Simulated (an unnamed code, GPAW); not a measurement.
# Optical response of CuAgI2 (model structure), part 3 of 3

Aim: the dielectric function of CuAgI2 (model structure), and the optical constants that follow from it. The structure is a model built here, which may or may not match a known phase. It was built so: 1 of the 2 Cu atoms of the cell replaced by Ag in the P4/nmm structure of CuI. The cell is first relaxed with the unnamed code.

GPAW 26.7.0; DFT, revPBE, plane-wave PAW (GPAW data sets), scalar-relativistic, RPA, optical limit.

So far. Step 3 (Ground state): There is a gap, 1.84 eV on this mesh (points off the mesh can give less), so no carriers' term is needed.

### Step 5. Dielectric function, RPA (continued)

The reflectivity at normal incidence has structure finer than the step of the table below, so its rows give means over 0.5 eV, whole bins alone (the curve runs from 0 to 9.62 eV). Peaks (eV: height): E ∥ x 2.74: 14.5, 4.65: 22.4, 5.47: 24.2, 7.61: 28.5, 8.03: 31.9, 9.09: 24.7; E ∥ z 5.87: 7.37, 7.15: 8.79, 9.48: 11.9.

Sum at mesh points, not converged in k. Table of reflectivity at normal incidence by photon energy; means over each step:

| photon energy (eV) | E ∥ x (%) | E ∥ z (%) |
| --- | --- | --- |
| 0.5 | 10.3 | 4.29 |
| 1.0 | 10.7 | 4.38 |
| 1.5 | 11.9 | 4.56 |
| 2.0 | 13.3 | 4.90 |
| 2.5 | 13.0 | 5.31 |
| 3.0 | 11.8 | 5.52 |
| 3.5 | 13.0 | 5.76 |
| 4.0 | 14.2 | 5.69 |
| 4.5 | 19.3 | 5.80 |
| 5.0 | 19.8 | 6.55 |
| 5.5 | 21.5 | 6.69 |
| 6.0 | 20.5 | 6.74 |
| 6.5 | 24.2 | 7.33 |
| 7.0 | 24.8 | 8.29 |
| 7.5 | 26.9 | 7.16 |
| 8.0 | 28.9 | 8.72 |
| 8.5 | 22.8 | 10.3 |
| 9.0 | 23.2 | 10.3 |

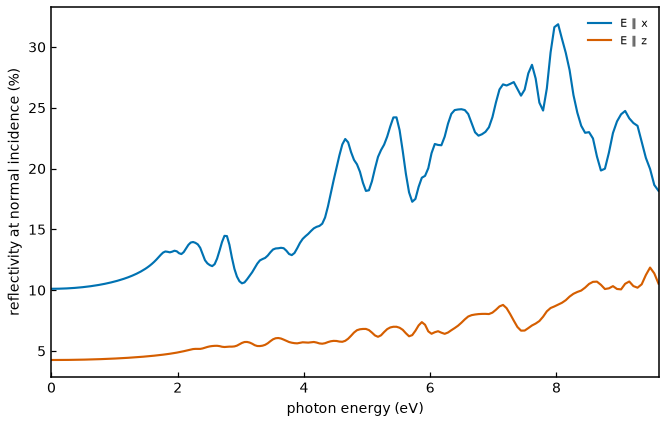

Reflectivity at normal incidence, plotted against photon energy.

The loss function −Im 1/ε at q → 0 has structure finer than the step of the table below, so its rows give means over 0.5 eV, whole bins alone (the curve runs from 0 to 9.62 eV). Peaks (eV: height): E ∥ z 7.32: 0.200.

Sum at mesh points, not converged in k; values under the direct gap are tails of Lorentzian lines. Table of loss function −Im 1/ε at q → 0 by energy loss; means over each step:

| energy loss (eV) | E ∥ x | E ∥ z |
| --- | --- | --- |
| 0.5 | 0.00105 | 5.1e-4 |
| 1.0 | 0.00247 | 0.00109 |
| 1.5 | 0.00690 | 0.00194 |
| 2.0 | 0.0333 | 0.00467 |
| 2.5 | 0.0614 | 0.0193 |
| 3.0 | 0.0789 | 0.0346 |
| 3.5 | 0.0641 | 0.0481 |
| 4.0 | 0.0645 | 0.0660 |
| 4.5 | 0.0711 | 0.0650 |
| 5.0 | 0.125 | 0.0833 |
| 5.5 | 0.171 | 0.103 |
| 6.0 | 0.173 | 0.119 |
| 6.5 | 0.211 | 0.115 |
| 7.0 | 0.243 | 0.155 |
| 7.5 | 0.301 | 0.173 |
| 8.0 | 0.373 | 0.160 |
| 8.5 | 0.539 | 0.201 |
| 9.0 | 0.578 | 0.243 |

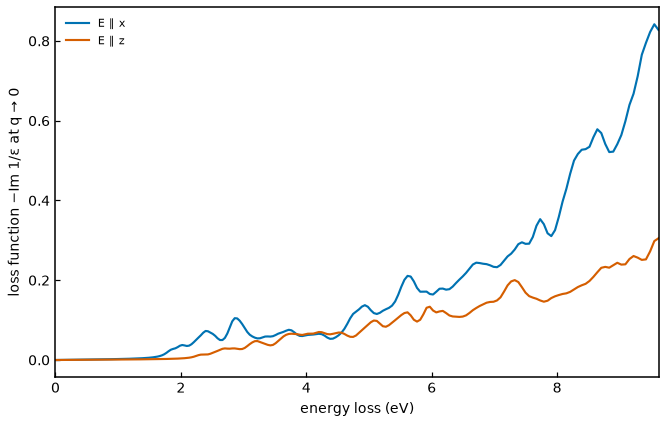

Loss function −Im 1/ε at q → 0 against energy loss.

The Im ε, E ∥ x has structure finer than the step of the table below, so its rows give means over 0.5 eV, whole bins alone (the curve runs from 0 to 9.62 eV). Peaks (eV: height): without local fields 2.82: 1.93, 4.79: 5.27, 5.42: 6.54, 6.33: 6.87; with local fields 2.82: 1.87, 4.70: 4.31, 5.42: 5.10, 6.33: 4.80.

Sum at mesh points, not converged in k; values under the direct gap are tails of Lorentzian lines. Table of Im ε, E ∥ x by photon energy; means over each step:

| photon energy (eV) | without local fields | with local fields |
| --- | --- | --- |
| 0.5 | 0.0167 | 0.0149 |
| 1.0 | 0.0416 | 0.0378 |
| 1.5 | 0.135 | 0.127 |
| 2.0 | 0.727 | 0.698 |
| 2.5 | 1.24 | 1.19 |
| 3.0 | 1.29 | 1.27 |
| 3.5 | 1.28 | 1.24 |
| 4.0 | 1.60 | 1.42 |
| 4.5 | 3.31 | 2.73 |
| 5.0 | 4.88 | 3.81 |
| 5.5 | 5.48 | 4.32 |
| 6.0 | 5.67 | 4.09 |
| 6.5 | 6.32 | 4.40 |
| 7.0 | 5.71 | 4.00 |
| 7.5 | 4.17 | 3.32 |
| 8.0 | 2.66 | 2.58 |
| 8.5 | 2.12 | 1.82 |
| 9.0 | 1.76 | 1.69 |

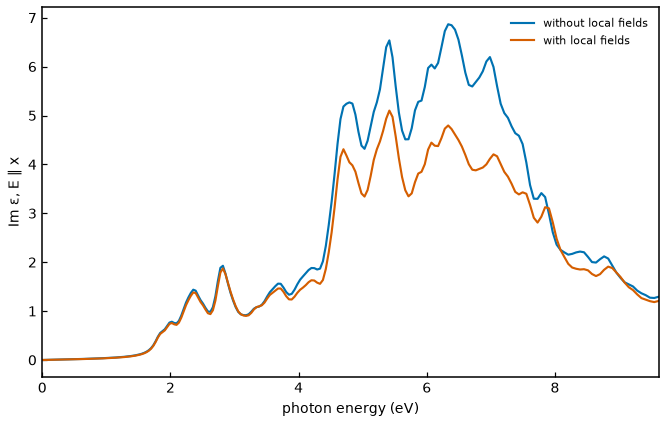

Im ε, E ∥ x against photon energy.

At chosen wavelengths:

| wavelength (nm) | n x | k x | R (%) x | 1/α x | n z | k z | R (%) z | 1/α z |
| --- | --- | --- | --- | --- | --- | --- | --- | --- |
| 1550 | 1.96 | 0.007 | 10.5 | 18 µm | 1.53 | 0.001 | 4.3 | 83 µm |
| 1064 | 1.99 | 0.012 | 11.0 | 6.9 µm | 1.53 | 0.002 | 4.4 | 36 µm |
| 800 | 2.06 | 0.029 | 12.0 | 2.2 µm | 1.54 | 0.004 | 4.6 | 17 µm |
| 532 | 2.11 | 0.316 | 13.7 | 134 nm | 1.59 | 0.027 | 5.2 | 1.6 µm |
| 365 | 2.06 | 0.268 | 12.7 | 109 nm | 1.61 | 0.079 | 5.5 | 368 nm |
| 248 | 2.11 | 0.801 | 18.2 | 25 nm | 1.66 | 0.214 | 6.8 | 92 nm |
| 193 | 1.76 | 1.323 | 24.8 | 12 nm | 1.66 | 0.259 | 7.0 | 59 nm |

Below the direct gap, k and the depth come from the tails of the Lorentzian lines, not from transitions.

Rows near the edge hang on the gap, which this functional as a rule makes too small, and phonon-assisted absorption is left out.

### Step 6. Results

```json
{
 "electronic dielectric constant ε∞, mean over x, y and z (by symmetry where fewer were run) (RPA)": "3.26"
}
```

In words: At this level (revPBE, RPA) CuAgI2 has a mean ε∞ = 3.26 and n = 1.96 at 1550 nm (E ∥ x). The cell grew by 50.4 % in volume. On the mesh the gap is 1.84 eV and the least direct gap 1.84 eV. Local fields change the static value along x from 4.22 to 3.74 (-11 %). The static values by axis are 3.74 (x), 2.31 (z). Excitons and phonon-assisted transitions are missing; revPBE gaps are as a rule too small, which pulls the onset down and ε∞ up. Spin-orbit coupling is left out although heavy atoms are present. The curves end at 10 eV, about where the summed bands run out. The cell grew by 50 % in the relaxation, which can come from the guessed start or, where layers or molecules are weakly bound, from the missing dispersion term; a larger cell lowers ε. In this version of GPAW the matrix elements of the optical limit are incomplete, which can lower ε − 1 by up to a tenth where first-row anions or d states rule, and shift it by more in d metals. The sum runs over mesh points 0.24 Å⁻¹ apart with no interpolation, so peaks are partly noise of the mesh and static values carry its error. Besides steps told in other documents, this task had 1 step that the program refused or didn't finish and 1 run with a known fault of program or setting; those not told in a step above aren't shown.

Measured cost (revPBE, CuAgI2, 4 atoms), on 1 thread of Arm Neoverse V2, shared host:

| program | run | k-mesh | cutoff | wall time |
| --- | --- | --- | --- | --- |
| unnamed code | cell relaxation | 6×6×4 | 420 eV | 5.8 min |

Each time is that of one step. Some steps read the files of earlier runs, which need not all be listed here.

[Machine, clock and banner lines and Python warnings are left out of the logs.]

[Logs are printed without paths, hosts, clocks, repeated set-up lines and the standing remarks that a program may print on its own settings, such as how far it seeks lower states.]

[Hosts, paths, dates, database ids (printed as entryN), source tags and the programs' standing remarks are cut or masked in the printed files.]
